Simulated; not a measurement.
# RbFeF4: which magnetic order is lowest

Wanted: the moments of RbFeF4 and the energy of each order that was tried.

Program: an electronic-structure code. Level of theory: PBEsol with U = 4.5 eV on Fe d; plane-wave spin-polarised DFT, collinear, default PAW files, self-consistent single point. Results are calculated unless marked as measured.

### 1. The structure

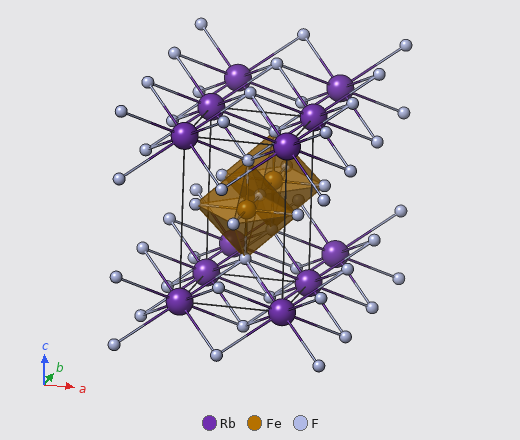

The starting structure, seen slightly off an axis (rubidium purple, iron orange, fluorine light blue). 1×2×1 cells are drawn. Some periodic images of atoms are drawn too.

Structure file:

```cif
data_structure
_symmetry_space_group_name_H-M 'P 1'
_symmetry_Int_Tables_number 1
_cell_length_a 3.8941
_cell_length_b 3.8941
_cell_length_c 6.3781
_cell_angle_alpha 90.000
_cell_angle_beta 90.000
_cell_angle_gamma 90.000
_cell_volume 96.72
loop_
_atom_site_label
_atom_site_type_symbol
_atom_site_fract_x
_atom_site_fract_y
_atom_site_fract_z
_atom_site_occupancy
Rb1 Rb 0.00000 0.00000 0.00000 1
Fe2 Fe 0.50000 0.50000 0.50000 1
F3 F 0.50000 0.50000 0.79595 1
F4 F 0.50000 0.50000 0.20405 1
F5 F 0.50000 0.00000 0.50000 1
F6 F 0.00000 0.50000 0.50000 1
```

### 2. Order 1, typed as ferro +

The density is converged from the given moments; the state reached depends on that start.

All moments start parallel, the simplest order.

Contents of input.yaml:

```yaml
crystal:
  lattice:
    - [3.894064785, 0.0, 0.0]
    - [0.0, 3.894064785, 0.0]
    - [0.0, 0.0, 6.37808434]
  atoms:
    - { symbol: Rb, position: [0.0, 0.0, 0.0] }
    - { symbol: Fe, position: [0.5, 0.5, 0.5], spin: 4.0 }
    - { symbol: F, position: [0.5, 0.5, 0.79594812] }
    - { symbol: F, position: [0.5, 0.5, 0.20405188] }
    - { symbol: F, position: [0.5, 0.0, 0.5] }
    - { symbol: F, position: [0.0, 0.5, 0.5] }
magnetization:
  spin_polarized: true
kpoints:
  mp_grid: { grid: [6, 6, 4] }
hamiltonian:
  xc: pbesol
  hubbard:
    sites: [{ species: Fe, l: d, u_eff: 4.5 }]
    projectors: ortho-atomic
scf:
  occupations: { method: fermi_dirac, width: 0.1 }
checkpoint:
  write: ground.run
  compress: false
  write_wavefunctions: false
  write_every: 100000
output:
  write_density: true
  write_potential: true
  elf: true
  volumetric_format: npy
```

Started as:

```sh
$ dft run input.yaml --threads 4 --pin off --max-ram 8192MiB --backend cpu --events-out ev --progress --plain --runs-dir out
```

Numbers of over 12 decimals in the logs are rounded to 6 here.

The program printed:

```text
Engine: dft, aarch64-unknown-linux-gnu
Pseudopotentials: kind: paw
Pseudopotential: Rb, paw, valence charge 9, recommended cutoff 420 eV (normal), Rb.paw
Pseudopotential: Fe, paw, valence charge 16, recommended cutoff 420 eV (normal), Fe.paw
Pseudopotential: F, paw, valence charge 7, recommended cutoff 420 eV (normal), F.paw
Functional definition: PBEsol
  exchange = pbesol_x
  correlation = pbesol_c
Crystal: 6 atoms, lattice volume = 96.716 Å³
Basis set: ecut = 420 eV, 1893 PW (Γ)
Bands: 35, of which v1, the nominal top of the filled ones, is band 27 counted from 1 (26 counted from 0)
Symmetry: 16 space group operations
Space group: P4/mmm (ITA 123), of the structure as read, at distance tolerance 4.6e-5 Å
Magnetic group: BNS 123.339 (UNI 999), of the structure as read, at distance tolerance 4.6e-5 Å
k-points: 30 of 144
Non-local potential: Rb, projectors of the file, l = 0: 3, l = 1: 2, l = 2: 2
Non-local potential: Fe, projectors of the file, l = 0: 3, l = 1: 2, l = 2: 3, l = 3: 1
Non-local potential: F, projectors of the file, l = 0: 2, l = 1: 2, l = 2: 1
PAW form: soft (Blöchl's): semilocal exchange-correlation on the pseudo side does not see the compensation charge
PAW frozen core: Rb, regenerated for the run's functional, and the local potential with it (the file was generated under x = pbe(κ = 0.804, μ = 0.219515), c = pbe(β = 0.066725))
PAW frozen core: Fe, regenerated for the run's functional, and the local potential with it (the file was generated under x = pbe(κ = 0.804, μ = 0.219515), c = pbe(β = 0.066725))
PAW frozen core: F, regenerated for the run's functional, and the local potential with it (the file was generated under x = pbe(κ = 0.804, μ = 0.219515), c = pbe(β = 0.066725))
PAW one-centre angular grid: Rb, 110 points (default); XC on 64 Gauss nodes
PAW one-centre angular grid: Fe, 590 points (default); XC on 64 Gauss nodes
PAW one-centre angular grid: F, 110 points (default); XC on 64 Gauss nodes
Initial density: superposition of atomic densities (chi_scale 0.1, normalization cell, long waves kept (reshape's long-wave potential 0.15 eV rms))
Starting moments: Σ|m| = 4 μB on 1 of 6 sites
Initial wavefunctions: pseudopotential atomic-orbital guess
Functional: x = pbesol(κ = 0.804, μ = 0.123457), c = pbesol(β = 0.046)
SCF iter   1: F=—  HF=-10881.110436 eV  |F-HF|=—  |Δ(HF+E_count)|=         —  Δρ=3.35e-1 (↑1.27e-1 ↓3.35e-1)  dr2=1.79e2  dr2_m=1.31e1  M=1.575 μB ∫|m|=1.581 μB  β_m=0.30  ethr=3.10e-3  ⟨swp⟩=8.0  Hψ=9403  notcnv=0
preconditioner: auto → Kerker (q_TF=auto, 2.468 Å⁻¹)  [metal: Δε(μ)=0.012 eV  Ē_g=12.987 eV  σ=0.100 eV  W_gap=0.03  n_scr=20 (ndim 8)  ℏωp=24.8 eV  f_vac=0.069  D(μ)=8.84/eV (n_scr^D=108)]
spin=Collinear: Kerker preconditioning applied to the charge; magnetization (m = ρ↑ − ρ↓) channel mixes plain (no charge-response kernel on spin).
SCF iter   2: F=—  HF=-10872.254751 eV  |F-HF|=—  |Δ(HF+E_count)|=    8.86e0  Δρ=1.35e-1 (↑5.61e-2 ↓1.35e-1)  dr2=1.64e1  dr2_m=3.99e0  M=5.000 μB ∫|m|=5.000 μB  β_m=1.00  ethr=3.10e-3  ⟨swp⟩=4.0  Hψ=6788  notcnv=0  defer=100
preconditioner: auto → Resta (q_TF=auto, 2.468 Å⁻¹)  ε∞=4.9  [insulator: Δε(μ)=0.822 eV  Ē_g=11.342 eV  σ=0.100 eV  W_gap=0.94  n_scr=20 (ndim 8)  ℏωp=22.3 eV  f_vac=0.060  D(μ)=0.01/eV (n_scr^D=0)  ε∞_Penn≈4.9]
spin=Collinear: Resta preconditioning applied to the charge; magnetization (m = ρ↑ − ρ↓) channel mixes plain (no charge-response kernel on spin).
SCF iter   3: F=—  HF=-10868.960296 eV  |F-HF|=—  |Δ(HF+E_count)|=    3.29e0  Δρ=5.06e-2 (↑4.03e-2 ↓5.06e-2)  dr2=6.76e0  dr2_m=4.32e-2  M=5.000 μB ∫|m|=5.005 μB  β_m=1.00  ethr=3.10e-3  ⟨swp⟩=3.5  Hψ=5030  notcnv=0  defer=59
SCF iter   4: F=—  HF=-10868.631469 eV  |F-HF|=—  |Δ(HF+E_count)|=   3.29e-1  Δρ=2.44e-2 (↑1.65e-2 ↓2.44e-2)  dr2=1.06e0  dr2_m=7.75e-2  M=4.995 μB ∫|m|=4.996 μB  β_m=0.30  ethr=3.10e-3  ⟨swp⟩=3.5  Hψ=5540  notcnv=0  defer=103
Mixer restart at iter 4: flushing history
spin-set hold released at iteration 4 (site moments contracting): the magnetisation degrees of freedom join the quasi-Newton model from the next iteration; the mixer history was flushed
SCF iter   5: F=—  HF=-10868.786216 eV  |F-HF|=—  |Δ(HF+E_count)|=   1.55e-1  Δρ=7.85e-3 (↑7.85e-3 ↓7.68e-3)  dr2=4.25e-1  dr2_m=1.90e-2  M=5.000 μB ∫|m|=5.005 μB  β_m=0.46  ethr=2.01e-3  ⟨swp⟩=2.6  Hψ=4197  notcnv=0  defer=105
SCF iter   6: F=—  HF=-10869.069294 eV  |F-HF|=—  |Δ(HF+E_count)|=   2.83e-1  Δρ=5.20e-3 (↑5.05e-3 ↓5.20e-3)  dr2=2.15e-1  dr2_m=7.58e-3  M=5.000 μB ∫|m|=5.006 μB  β_m=0.73  ethr=8.02e-4  ⟨swp⟩=2.7  Hψ=2717  notcnv=0  defer=108
SCF iter   7: F=—  HF=-10869.102948 eV  |F-HF|=—  |Δ(HF+E_count)|=   3.37e-2  Δρ=1.96e-3 (↑1.89e-3 ↓1.96e-3)  dr2=2.52e-2  dr2_m=4.43e-4  M=5.000 μB ∫|m|=5.009 μB  β_m=0.87  ethr=4.05e-4  ⟨swp⟩=3.1  Hψ=4866  notcnv=0  defer=108
SCF iter   8: F=—  HF=-10869.102043 eV  |F-HF|=—  |Δ(HF+E_count)|=   9.05e-4  Δρ=2.98e-3 (↑1.76e-3 ↓2.98e-3)  dr2=1.50e-2  dr2_m=6.52e-4  M=5.000 μB ∫|m|=5.010 μB  β_m=0.78  ethr=4.75e-5  ⟨swp⟩=2.2  Hψ=3749  notcnv=0  defer=107
SCF iter   9: F=—  HF=-10869.098714 eV  |F-HF|=—  |Δ(HF+E_count)|=   3.33e-3  Δρ=6.04e-4 (↑5.95e-4 ↓6.04e-4)  dr2=1.28e-3  dr2_m=3.45e-5  M=5.000 μB ∫|m|=5.011 μB  β_m=0.81  ethr=2.84e-5  ⟨swp⟩=2.0  Hψ=3371  notcnv=0  defer=107
SCF iter  10: F=—  HF=-10869.098675 eV  |F-HF|=—  |Δ(HF+E_count)|=   3.93e-5  Δρ=2.22e-4 (↑1.19e-4 ↓2.22e-4)  dr2=1.06e-4  dr2_m=5.05e-6  M=5.000 μB ∫|m|=5.011 μB  β_m=0.90  ethr=2.41e-6  ⟨swp⟩=2.0  Hψ=3018  notcnv=0  defer=107
SCF iter  11: F=—  HF=-10869.098726 eV  |F-HF|=—  |Δ(HF+E_count)|=   5.12e-5  Δρ=1.21e-4 (↑1.21e-4 ↓1.15e-4)  dr2=3.15e-5  dr2_m=1.33e-6  M=5.000 μB ∫|m|=5.011 μB  β_m=0.84  ethr=1.99e-7  ⟨swp⟩=2.0  Hψ=3270  notcnv=0  defer=107
SCF iter  12: F=—  HF=-10869.098727 eV  |F-HF|=—  |Δ(HF+E_count)|=   5.88e-7  Δρ=2.93e-5 (↑2.26e-5 ↓2.93e-5)  dr2=2.16e-6  dr2_m=1.14e-7  M=5.000 μB ∫|m|=5.011 μB  β_m=0.92  ethr=5.94e-8  ⟨swp⟩=2.0  Hψ=3582  notcnv=0  defer=107
SCF iter  13: F=—  HF=-10869.098728 eV  |F-HF|=—  |Δ(HF+E_count)|=   1.75e-6  Δρ=1.14e-5 (↑7.98e-6 ↓1.14e-5)  dr2=3.77e-7  dr2_m=6.08e-9  M=5.000 μB ∫|m|=5.011 μB  β_m=0.96  ethr=4.07e-9  ⟨swp⟩=2.0  Hψ=3218  notcnv=0  defer=107
SCF iter  14: F=—  HF=-10869.098729 eV  |F-HF|=—  |Δ(HF+E_count)|=   3.61e-7  Δρ=8.15e-6 (↑6.00e-6 ↓8.15e-6)  dr2=1.46e-7  dr2_m=2.12e-9  M=5.000 μB ∫|m|=5.011 μB  β_m=0.81  ethr=1.89e-10  ⟨swp⟩=10.8  Hψ=8971  notcnv=0
SCF iter  15: F=-10869.098729 eV  HF=-10869.098729 eV  |F-HF|=7.93e-9  |Δ(HF+E_count)|=   5.24e-9  Δρ=8.70e-7 (↑8.58e-7 ↓8.70e-7)  dr2=3.51e-9  dr2_m=6.72e-11  M=5.000 μB ∫|m|=5.011 μB  ethr=1.89e-10  ⟨swp⟩=3.9  Hψ=5382  notcnv=0
SCF 1 converged in 15 iterations: F = -10869.098729 eV  dr2 = 3.51e-9
  greatest PAW one-centre occupation: 1.002 electrons in one spin orbital (limit 2), on the Fe atom at site 1 (counted from 0), in its partial waves of l = 1
SCF converged after 15 iterations
Magnetization: 5.0000 μB (29.0000 up, 24.0000 down)
Absolute magnetization: 5.0108 μB (∫|ρ↑−ρ↓|, with the PAW one-centre terms)
Spin contamination: 0.0025 ħ² per cell (⟨S²⟩ above its minimum at these occupations)
Per-site moments (μB) at R_I (Å): [(0.00153561, 1.256309), (3.995246, 0.778628), (0.121233, 0.778628), (0.121233, 0.778628), (0.140672, 0.803151), (0.140672, 0.803151)]
Free energy (F): -10869.098729 eV
Harris-Foulkes:  -10869.098729 eV  (|F-HF|=7.93e-9)
Internal energy: -10869.098718 eV  (E = F + TS)
E sigma→0 (E₀):  -10869.098723 eV
Entropy (-TS):   -0.000011 eV (-0.002 meV/atom)
Fermi energy:    4.273715 eV
--- Per-component energies (eV) ---
  E_band       = -704.051304
  E_kinetic    = 1347.406943
  E_local      = -7307.850313  (includes V_loc(G=0)·N_el)
  E_nonlocal   = 696.610052
  E_hartree    = 2925.361050
  E_xc         = -556.299258
  E_vxc        = -687.147070  (∫ρ·V_xc dr)
  E_hubbard    = 1.435878  (on-site DFT+U / exact-exchange correction)
  E_vhub       = -10.025846  (the Hubbard potential's part of the band-sum identity)
  E_paw        = -4677.471815  (= ΣΔE_a)
  E_vpaw       = -593.776975  (= ΣTr[D̂ρ^β])
  E_aug_tail   = 0.009669  (compensation charges beyond the density's cutoff)
  E_ewald      = -3298.773567
  E_core_change = 0.472643  (= ΣΔE_core)
  E_smearing   = -0.000011  (= −TS)
  E_closure    = -0.000000  (closes the sum)
  Σ components = -10869.098729   (vs F -10869.098729, Δ=0.00e0)
--- Band table (eV; the first three rows and the last of 60) ---
  k-point 0 ↑: bands = [... 23 lower, 1.1113, 1.2595, 1.2595, 1.3317, 1.5388, 1.5388, 8.2762, 10.7949, ... 4 higher]
  k-point 1 ↑: bands = [... 23 lower, 0.7254, 1.2891, 1.2891, 1.5071, 1.5071, 1.7129, 8.7125, 10.8444, ... 4 higher]
  k-point 2 ↑: bands = [... 23 lower, 0.6435, 1.3323, 1.3323, 1.4620, 1.4620, 1.8982, 9.7843, 9.8353, ... 4 higher]
  k-point 29 ↓: bands = [... 23 lower, 1.7801, 6.0775, 6.0775, 6.1684, 7.4166, 7.7880, 12.0782, 12.3307, ... 4 higher]
Occupation matrices written to <dir>
```

Elapsed: 6.7 s, on 4 threads of Arm Neoverse V1, shared host; peak memory 0.52 GiB; 25 s of CPU time.

Site moment by atom:

```
atom  site moment (μB)
 Rb1              0.00
 Fe2              4.00
  F3              0.12
  F4              0.12
  F5              0.14
  F6              0.14
```

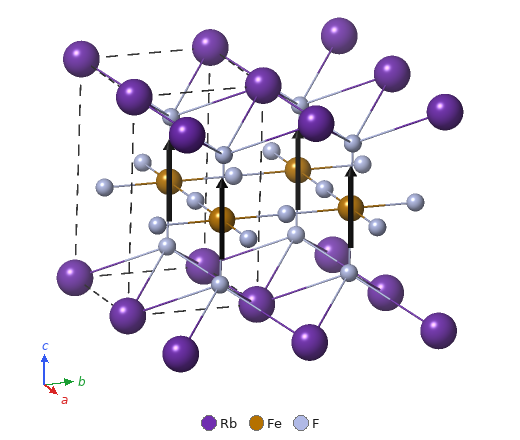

Site moment as arrows, the longest 4.00 μB. Up and down stand for the sign. Arrows give size and sign along the axis of quantisation, drawn up and down the page. 2×2×1 cells are drawn. Some periodic images of atoms are drawn too.

The run ends ferromagnetic, with moments up to 4.00 μB.

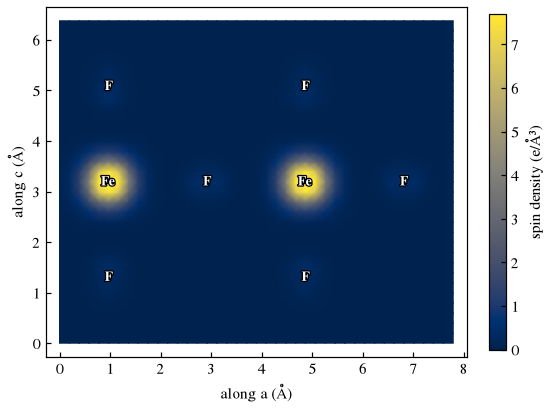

Spin density in the ac plane at fractional y = 0.500, with atoms of Fe and F within 0.2 Å of it. The map starts off the cell's origin, so that atoms lie inside it.

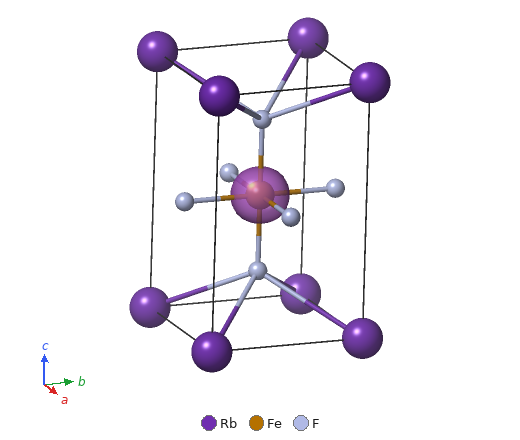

Surface of spin density = 0.68 e/Å³, which holds about 70 % of the integral of its size.

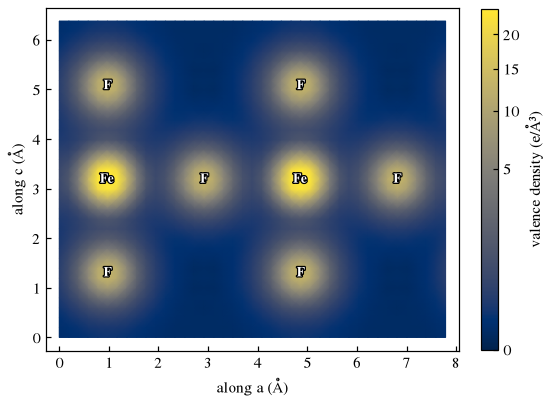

Valence density in the ac plane at fractional y = 0.500, with atoms of Fe and F within 0.2 Å of it. It is the smooth field of the valence electrons, not physical close to the nuclei. The map starts off the cell's origin, so that atoms lie inside it. The colour scale is stretched toward low values.

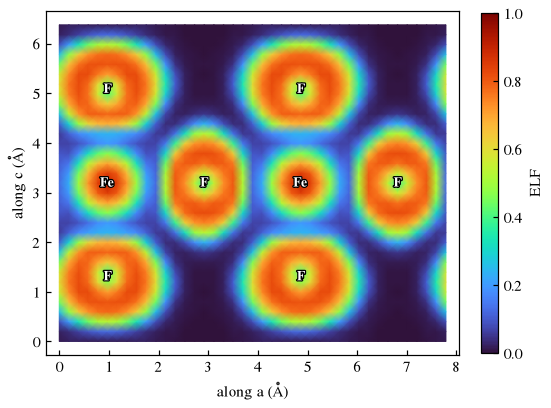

ELF in the ac plane at fractional y = 0.500, with atoms of Fe and F within 0.2 Å of it. It is the smooth field of the valence electrons, not physical close to the nuclei. The map starts off the cell's origin, so that atoms lie inside it.

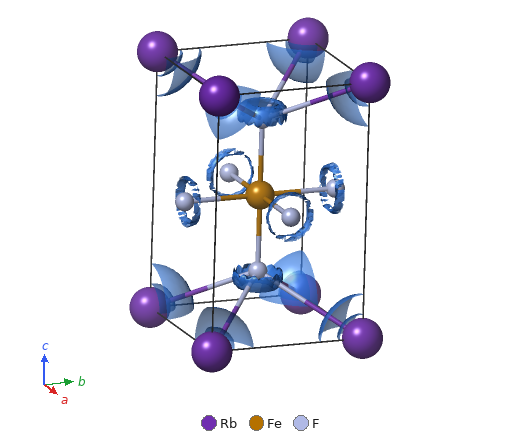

Surface of ELF = 0.82.

### 3. Run 2 (antiferro q=(1/2,1/2,1/2) +−)

Wavevectors q are in fractions of the reciprocal vectors of the first cell as typed.

Now an order with opposed moments, at the same cutoff and smearing.

To compare like with like, the orbital state of the lowest run so far is carried over.

The cell is doubled to 12 atoms to hold this order.

Contents of input.yaml:

```yaml
crystal:
  lattice:
    - [7.78812957, 0.0, 0.0]
    - [3.894064785, 3.894064785, 0.0]
    - [3.894064785, 0.0, 6.37808434]
  atoms:
    - { symbol: Rb, position: [0.0, 0.0, 0.0] }
    - { symbol: Rb, position: [0.5, 0.0, 0.0] }
    - { symbol: Fe, position: [0.75, 0.5, 0.5], spin: 4.0 }
    - { symbol: Fe, position: [0.25, 0.5, 0.5], spin: -4.0 }
    - { symbol: F, position: [0.60202594, 0.5, 0.79594812] }
    - { symbol: F, position: [0.10202594, 0.5, 0.79594812] }
    - { symbol: F, position: [0.89797406, 0.5, 0.20405188] }
    - { symbol: F, position: [0.39797406, 0.5, 0.20405188] }
    - { symbol: F, position: [0.0, 0.0, 0.5] }
    - { symbol: F, position: [0.5, 0.0, 0.5] }
    - { symbol: F, position: [0.5, 0.5, 0.5] }
    - { symbol: F, position: [0.0, 0.5, 0.5] }
magnetization:
  spin_polarized: true
kpoints:
  mp_grid: { grid: [6, 6, 6] }
hamiltonian:
  xc: pbesol
  hubbard:
    occupation_matrices:
      a1_more:
        matrix:
          - [0.9938, 0.0, 0.0, 0.0, 0.0]
          - [0.0, 0.9962, 0.0, 0.0, 0.0]
          - [0.0, 0.0, 0.9962, 0.0, 0.0]
          - [0.0, 0.0, 0.0, 0.9943, 0.0]
          - [0.0, 0.0, 0.0, 0.0, 0.9964]
      a1_less:
        matrix:
          - [0.2752, 0.0, 0.0, 0.0, 0.0]
          - [0.0, 0.1061, 0.0, 0.0, 0.0]
          - [0.0, 0.0, 0.1061, 0.0, 0.0]
          - [0.0, 0.0, 0.0, 0.1877, 0.0]
          - [0.0, 0.0, 0.0, 0.0, 0.0801]
    sites:
      - { site: 2, l: d, u_eff: 4.5, starting_ns: [{ spin: up, occupation_matrix: a1_more }, { spin: down, occupation_matrix: a1_less }] }
      - { site: 3, l: d, u_eff: 4.5, starting_ns: [{ spin: up, occupation_matrix: a1_less }, { spin: down, occupation_matrix: a1_more }] }
    projectors: ortho-atomic
scf:
  occupations: { method: fermi_dirac, width: 0.1 }
  lower_state_search: "off"
checkpoint:
  write: ground.run
  compress: false
  write_wavefunctions: false
  write_every: 100000
```

The program printed:

```text
[...]
Crystal: 12 atoms, lattice volume = 193.431 Å³
Basis set: ecut = 420 eV, 3773 PW (Γ)
Bands: 69, of which v1, the nominal top of the filled ones, is band 53 counted from 1 (52 counted from 0)
Symmetry: 16 space group operations
[...]
k-points: 30 of 216
[...]
Starting moments: Σ|m| = 8 μB on 2 of 12 sites
Starting magnetic order: antiferromagnet; a translation exchanges its spin sublattices: spin-degenerate at every k-point
[...]
SCF iter   1: F=—  HF=-21760.636010 eV  |F-HF|=—  |Δ(HF+E_count)|=         —  Δρ=2.47e-1 (↑2.47e-1 ↓2.47e-1)  dr2=3.46e2  dr2_m=2.36e1  M=0.000 μB ∫|m|=2.391 μB  β_m=0.30  ethr=3.10e-3  ⟨swp⟩=6.1  Hψ=8272  notcnv=0  defer=58
[...]
SCF iter  14: F=-21738.475819 eV  HF=-21738.475819 eV  |F-HF|=1.60e-9  |Δ(HF+E_count)|=   2.65e-7  Δρ=1.45e-6 (↑1.45e-6 ↓1.45e-6)  dr2=1.10e-8  dr2_m=2.68e-10  M=0.000 μB ∫|m|=9.354 μB  ethr=9.43e-11  ⟨swp⟩=3.0  Hψ=4007  notcnv=0
SCF 1 converged in 14 iterations: F = -21738.475819 eV  dr2 = 1.10e-8
[...]
SCF converged after 14 iterations
Magnetization: 0.0000 μB (53.0000 up, 53.0000 down)
Absolute magnetization: 9.3578 μB (∫|ρ↑−ρ↓|, with the PAW one-centre terms)
[...]
Per-site moments (μB) at R_I (Å): [(-4.187335875301235e-16, 1.256309), (3.742471910003987e-16, 1.256309), (3.937924, 0.778628), (-3.937924, 0.778628), (0.108031, 0.778628), (-0.108031, 0.778628), (0.108031, 0.778628), (-0.108031, 0.778628), (1.8702386887022874e-17, 0.803151), (4.242137654735912e-17, 0.803151), (-2.0198860873005208e-16, 0.803151), (2.60251337403424e-16, 0.803151)]
Free energy (F): -21738.475819 eV
[...]
Internal energy: -21738.475818 eV  (E = F + TS)
E sigma→0 (E₀):  -21738.475818 eV
Entropy (-TS):   -0.000001 eV (-0.000 meV/atom)
Fermi energy:    4.195477 eV
[...]
--- Specified on-site occupations, and those of the state reported ---
  electrons in the specified blocks: 11.4642 specified, 11.5281 found
  site 2 (l=d) ↓: largest change of an orbital's occupation 0.0395; electrons 0.7552 specified, 0.7952 found; spectral distance 0.0413
  site 3 (l=d) ↑: largest change of an orbital's occupation 0.0395; electrons 0.7552 specified, 0.7952 found; spectral distance 0.0413
[...]
Occupation matrices written to <dir>
```

The job ended after 12 s (4 threads; peak memory 1 GiB).

Site moment by atom:

| atom | site moment (μB) |
| --- | --- |
| Rb1 | 0.00 |
| Rb2 | 0.00 |
| Fe3 | 3.94 |
| Fe4 | -3.94 |
| F5 | 0.11 |
| F6 | -0.11 |
| F7 | 0.11 |
| F8 | -0.11 |
| F9 | 0.00 |
| F10 | 0.00 |
| F11 | 0.00 |
| F12 | 0.00 |

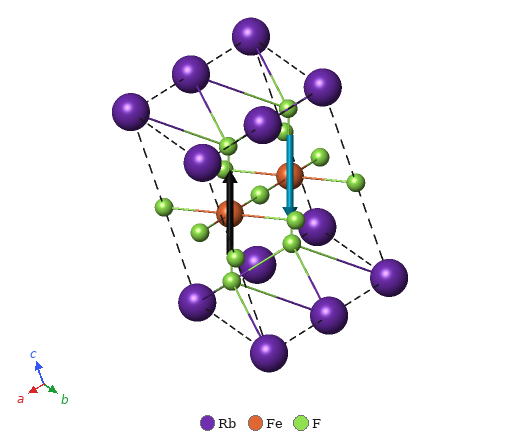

Site moment as arrows, the longest 3.94 μB. Up and down stand for the sign. Arrows give size and sign along the axis of quantisation, drawn up and down the page. The two directions have two colours. Bonds to atoms that aren't drawn are left out. Some periodic images of atoms are drawn too.

The run ends antiferromagnetic, with moments up to 3.94 μB, 23.2 meV an atom below the first run in free energy.

[end of part 1 of 2]

[Logs and program files are shortened in this print: banners, set-up blocks, solver, clock and traceback lines can be left out without a mark of their own.]

[Logs are printed without paths, hosts, clocks, repeated set-up lines and the standing remarks that a program may print on its own settings, such as how far it seeks lower states.]

[Hosts, paths, dates, database ids (printed as entryN), source tags and the programs' standing remarks are cut or masked in the printed files.]

[Where a cell is said to come from a database of computed structures, the database is the Materials Project.]
